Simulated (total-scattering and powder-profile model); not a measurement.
# G(r) of LiFe₂P₂O₈ with X-rays and with neutrons

LiFe₂P₂O₈ (space group Pca2₁, No. 29), a = 10.341 Å, b = 5.189 Å and c = 13.738 Å (computed by DFT). Both functions were computed from this structure, cut at Q = 18 Å⁻¹.

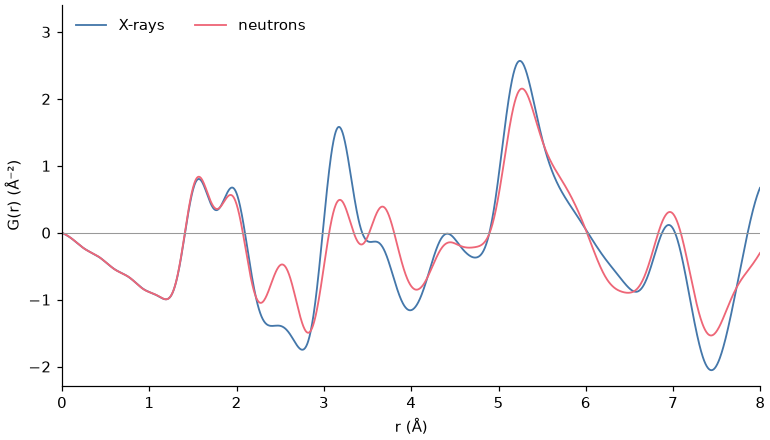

Every pair of atoms contributes at the same distance to both curves, but not with the same weight, since it counts by the product of what both atoms scatter. Fe–Fe pairs, nearest at 4.33 Å, have a weight of 5.15 with X-rays and 2.78 with neutrons (1 would be a pair of average scatterers). X-rays weigh atoms by their electrons (Fe 26, P 15, O 8 and Li 3), neutrons by nuclear scattering lengths (Fe 9.4 fm, P 5.1 fm, O 5.8 fm and Li −1.9 fm). The structure is taken as given: this run doesn't tell whether it is the form that the compound takes at room conditions.
